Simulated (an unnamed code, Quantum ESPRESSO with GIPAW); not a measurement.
# 13C and 1H NMR of C2H2O, calculated, part 2 of 2

The task is to compute the NMR parameters of C2H2O site by site.

Quantum ESPRESSO with GIPAW; PBEsol.

So far. Step 3 (Magnetic response): In this run the largest span is that of O(2) (site symmetry 1), with principal values -228.8, -126.8 and 219.5 ppm. On H(1) the most shielded direction lies 7° off its short bond to O.

## 4. Electric field gradients

Level of this step: DFT, PBEsol, plane-wave PAW, default files, scalar-relativistic, field gradients (unnamed code).

2H and 17O have a quadrupole moment, which couples to the field gradient and broadens the lines. The gradient is a property of the ground-state density and needs no response; it is taken from a second code that counts the whole PAW charge. C_Q = eQV_zz/h, with Q = 0.00285783 barn for 2H, -0.02558 barn for 17O.

This step: DFT, PBEsol, plane-wave PAW, default files (PAW set soft_2), scalar-relativistic, field gradients (unnamed code), on the same atoms.

Contents of input.yaml:

```yaml
crystal:
  lattice:
    - [5.0359, 0.0, 0.0]
    - [-2.1215697379, 6.6453538271, 0.0]
    - [-0.8711921228, -3.192067528, 6.2990316892]
  atoms:
    - { symbol: O, position: [0.2634032319, 0.7919283342, 0.7576894723] }
    - { symbol: O, position: [0.7365967681, 0.2080716658, 0.2423105277] }
    - { symbol: O, position: [0.2325908221, 0.908999598, 0.0962043731] }
    - { symbol: O, position: [0.7674091779, 0.091000402, 0.9037956269] }
    - { symbol: C, position: [0.8459595412, 0.6055479815, 0.8186005213] }
    - { symbol: C, position: [0.1540404588, 0.3944520185, 0.1813994787] }
    - { symbol: C, position: [0.1278826164, 0.7799973706, 0.9010213704] }
    - { symbol: C, position: [0.8721173836, 0.2200026294, 0.0989786296] }
    - { symbol: C, position: [0.6067636204, 0.4541507435, 0.7435349312] }
    - { symbol: C, position: [0.3932363796, 0.5458492565, 0.2564650688] }
    - { symbol: C, position: [0.3242258999, 0.275526669, 0.6507119263] }
    - { symbol: C, position: [0.6757741001, 0.724473331, 0.3492880737] }
    - { symbol: H, position: [0.4755051455, 0.9200658656, 0.8270779308] }
    - { symbol: H, position: [0.5244948545, 0.0799341344, 0.1729220692] }
    - { symbol: H, position: [0.1753051156, 0.3228325219, 0.56694524] }
    - { symbol: H, position: [0.8246948844, 0.6771674781, 0.43305476] }
    - { symbol: H, position: [0.2312559444, 0.2395882161, 0.7715173826] }
    - { symbol: H, position: [0.7687440556, 0.7604117839, 0.2284826174] }
    - { symbol: H, position: [0.3334566472, 0.1200669182, 0.5320671089] }
    - { symbol: H, position: [0.6665433528, 0.8799330818, 0.4679328911] }
kpoints:
  mp_grid: { grid: [4, 3, 3] }
scf:
  occupations: { method: fixed }
hamiltonian:
  xc: pbesol
  pseudopotentials: { kind: paw, frozen_core: stored }
output:
  forces: false
  stress: false
  efg: { quadrupole_moments_barn: { O: -0.02558, H: 0.00285783 } }
```

Started as:

```
dft run input.yaml --threads 4 --pin off --max-ram 16384MiB --backend cpu --events-out ev --progress --plain --runs-dir out
```

Output:

```text
[... set-up, SCF cycles and energies left out ...]
--- PAW observables at the nuclei: V_zz in 10²¹ V/m², potentials from the cell's mean, atoms counted from 1 ---
  atom   1  O  V_zz =   +11.940228   η = 0.0776   by run symmetry: allowed   C_q = -7.3853 MHz
  atom   2  O  V_zz =   +11.940228   η = 0.0776   by run symmetry: allowed   C_q = -7.3853 MHz
  atom   3  O  V_zz =   -11.718237   η = 0.6553   by run symmetry: allowed   C_q = +7.2480 MHz
  atom   4  O  V_zz =   -11.718237   η = 0.6553   by run symmetry: allowed   C_q = +7.2480 MHz
  atom   5  C  V_zz =    -0.925095   η = 0.0958   by run symmetry: allowed
  atom   6  C  V_zz =    -0.925095   η = 0.0958   by run symmetry: allowed
  atom   7  C  V_zz =    +2.674743   η = 0.7003   by run symmetry: allowed
  atom   8  C  V_zz =    +2.674743   η = 0.7003   by run symmetry: allowed
  atom   9  C  V_zz =    -2.952182   η = 0.7028   by run symmetry: allowed
  atom  10  C  V_zz =    -2.952182   η = 0.7028   by run symmetry: allowed
  atom  11  C  V_zz =    +1.489992   η = 0.1817   by run symmetry: allowed
  atom  12  C  V_zz =    +1.489992   η = 0.1817   by run symmetry: allowed
  atom  13  H  V_zz =    +1.437258   η = 0.2260   by run symmetry: allowed   C_q = +0.0993 MHz
  atom  14  H  V_zz =    +1.437258   η = 0.2260   by run symmetry: allowed   C_q = +0.0993 MHz
  atom  15  H  V_zz =    +2.606570   η = 0.0278   by run symmetry: allowed   C_q = +0.1801 MHz
  atom  16  H  V_zz =    +2.606570   η = 0.0278   by run symmetry: allowed   C_q = +0.1801 MHz
  atom  17  H  V_zz =    +2.634708   η = 0.0269   by run symmetry: allowed   C_q = +0.1821 MHz
  atom  18  H  V_zz =    +2.634708   η = 0.0269   by run symmetry: allowed   C_q = +0.1821 MHz
  atom  19  H  V_zz =    +2.686003   η = 0.0379   by run symmetry: allowed   C_q = +0.1856 MHz
  atom  20  H  V_zz =    +2.686003   η = 0.0379   by run symmetry: allowed   C_q = +0.1856 MHz
[the lines on potentials at the nuclei are left out]
```

Wall time 3 s (4 threads of Arm Neoverse V1, shared host); peak memory 0.62 GiB.

Among nuclei of half-integer spin the second-order effect is largest for 17O on O(2) (spin 5/2, C_Q 7.25 MHz): at 9.4 T it moves the centre of gravity of the MAS line by -122 ppm from δ_iso, and by a quarter of that at twice the field, by δ_Q = −(3/40)(C_Q/ν0)²(1 + η²/3)[I(I+1) − 3/4]/[I²(2I−1)²] × 10⁶ ppm with ν0 = 54.3 MHz.

## 5. Sites, surroundings and shifts

Spectra are read against a reference compound, and shifts rise as shieldings fall. A slope other than one corrects for the functional's tendency to overstate or understate differences of shielding. For ¹H and ⁷Li, with little paramagnetic shielding, slope and scatter come mostly from geometry, vibration and the shape term.

Reference lines, from the same functional and files: 13C: δ = (162.2 − σ), zero at TMS, fitted to 6 measured values, from C, KHCO3, Li2CO3, MgCO3, Na2CO3 and SiC, with a scatter of 0.77 ppm r.m.s., on σ without the shape term; 1H: δ = (29.71 − σ) / 1.204, zero at TMS, fitted to 11 measured values, from Ca(BH4)2, Ca(OH)2, CsH2PO4, LiBH4, LiH, MgH2, NaH, NaOH and NH4H2PO4, with a scatter of 0.61 ppm r.m.s., with σ taken with the shape term of a sphere (6.1 ppm here). Kinds of site that fitted badly were split off after the misses were seen, so the scatter is that of the points kept.

Covalently bonded atoms count as neighbours within 1.18 times the sum of their radii. Otherwise a cation's neighbours lie within 1.2 times its shortest bond (1.3 for large cations, each anion's radius taken off where they differ), and an anion's are the cations that count it.

```
site  atom no.  atoms in cell                       surroundings     bonds (Å)  δ_iso (ppm)  C_Q (MHz)   η_Q
O(1)         1              2                           hydroxyl  1.06 to 1.31            -      -7.39  0.08
O(2)         3              2                         bound to C         1.254            -       7.25  0.66
C(1)         5              2                     2 C neighbours  1.22 to 1.42         71.8          -     -
C(2)         7              2                               CO2C  1.25 to 1.42        160.7          -     -
C(3)         9              2                     2 C neighbours  1.22 to 1.44        101.7          -     -
C(4)        11              2                               CCH3  1.10 to 1.44         -1.7          -     -
H(1)        13              2  bound to O, H bond to O at 1.45 Å         1.063        14.28      0.099  0.23
H(2)        15              2                         bound to C         1.105         1.76      0.180  0.03
H(3)        17              2                         bound to C         1.103         1.55      0.182  0.03
H(4)        19              2                         bound to C         1.103         0.99      0.186  0.04
```

By surroundings the O shieldings are 1-coordinate: -45.3; hydroxyl: 34.5 ppm. By surroundings the C shifts are 4-coordinate: -1.7; 2-coordinate: 71.8 to 101.7; 3-coordinate: 160.7 ppm. The 4 H sites spread over 16.01 ppm in shielding, from H(1) (least shielded) to H(4).

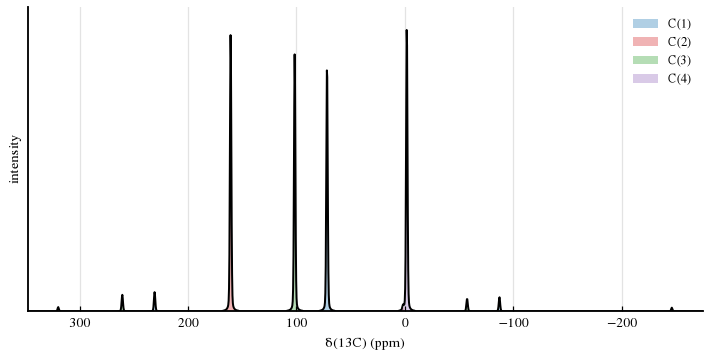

Simulated spectrum: 13C MAS at 40 kHz, 23.5 T (251.6 MHz), lines broadened by 1.4 ppm; rigid lattice, with dipolar and J couplings left out. Lines over 1.5 % of the strongest (ppm: area): 260.6: 0.06, 230.8: 0.07, 160.7: 0.97, 101.7: 0.88, 71.8: 0.87, -1.7: 1.00, -57.3: 0.04, -87.1: 0.05. Spinning sidebands lie 159.0 ppm apart.

At this broadening the 4 isotropic lines are resolved.

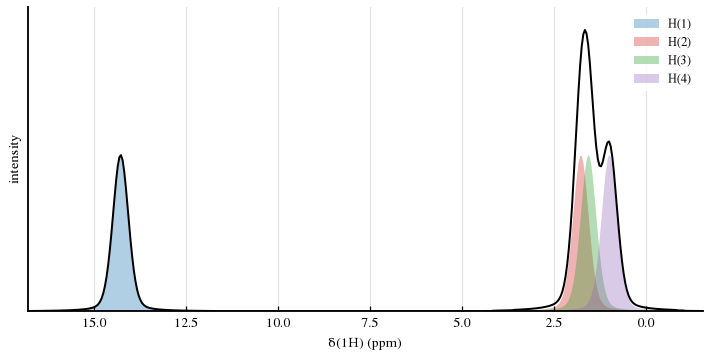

Simulated spectrum: 1H MAS at 60 kHz, 9.4 T (400.2 MHz), lines broadened by 0.5 ppm; rigid lattice, with dipolar and J couplings left out. Lines over 1.5 % of the strongest (ppm: area): 14.28: 0.50, 1.66: 1.00, 0.99: 0.50.

At this broadening the 4 sites give 3 resolved isotropic lines.

## 6. What the settings change

Each row names what was changed: another functional shows how far the paramagnetic term hangs on the exchange-correlation form.

Changes of σ_iso (ppm) against the run above (PBEsol, cutoffs 55 and 330 Ry, mesh 4×3×3).

```
run  f-sum miss  O(1)  O(2)  C(1)  C(2)  C(3)  C(4)   H(1)
PBE      0.0027  +2.1  +0.5  +0.4  -0.8  +1.0  -1.7  +0.28
```

## 7. What came out

* 13C shift: 160.7, 101.7, 71.8, -1.7 ppm
* 1H shift: 14.28, 1.76, 1.55, 0.99 ppm
* 2H size of C_Q: 0.099, 0.180, 0.182, 0.186 MHz
* 17O shielding without shape term: -45.3, 34.5 ppm
* 17O size of C_Q: 7.25, 7.39 MHz

In words: 13C has 4 sites, in the ratio 1:1:1:1: C(2) (CO2C) at a shift of 160.7, C(3) (2 C neighbours) at a shift of 101.7, C(1) (2 C neighbours) at a shift of 71.8 and C(4) (CCH3) at a shift of -1.7 ppm. 1H has 4 sites, in the ratio 1:1:1:1: H(1) (bound to O, H bond to O at 1.45 Å) at a shift of 14.28, H(2) (bound to C) at a shift of 1.76, H(3) (bound to C) at a shift of 1.55 and H(4) (bound to C) at a shift of 0.99 ppm. The closest two lie 0.21 ppm apart, less than the scatter of the reference line; errors within one crystal cancel in part, but their order is not certain. A finer mesh and a higher cutoff were not carried through on these files. The largest change with the functional is 2.1 ppm in absolute shielding; part of that drops out once each functional has its own reference line. Hydrogen's values are less sure: spans of ¹H carry errors of some ppm on PAW files, the bulk susceptibility matters on its narrow scale, and it is treated as a fixed classical nucleus at 0 K. In PBE checks against another PAW code, field gradients made this way came out (cores as stored) 4 to 9 % larger on O (three silicas and corundum) and 6 % smaller on Al (corundum alone). Groups such as CCH3 often reorient fast at room temperature, which averages anisotropies and couplings that this rigid-lattice calculation keeps whole. This build of gipaw.x prints that it is not audited and that its numbers are no references by themselves. It also reports spline_ps as false although the input sets it; why was not traced. The field gradients use PAW files made for PBE.

[Banner, clock, file and message-heading lines were taken out of the pw.x and gipaw.x logs.]

[Logs are printed without paths, hosts, clocks, repeated set-up lines and the standing remarks that a program may print on its own settings, such as how far it seeks lower states.]

[Hosts, paths, dates, database ids (printed as entryN), source tags and the programs' standing remarks are cut or masked in the printed files.]

[Where no reference line passes its bar on scatter, no shift is given, so a measured shift of this compound may stand uncompared.]

[This study's Quantum ESPRESSO runs used a patched development version (8.0dev).]
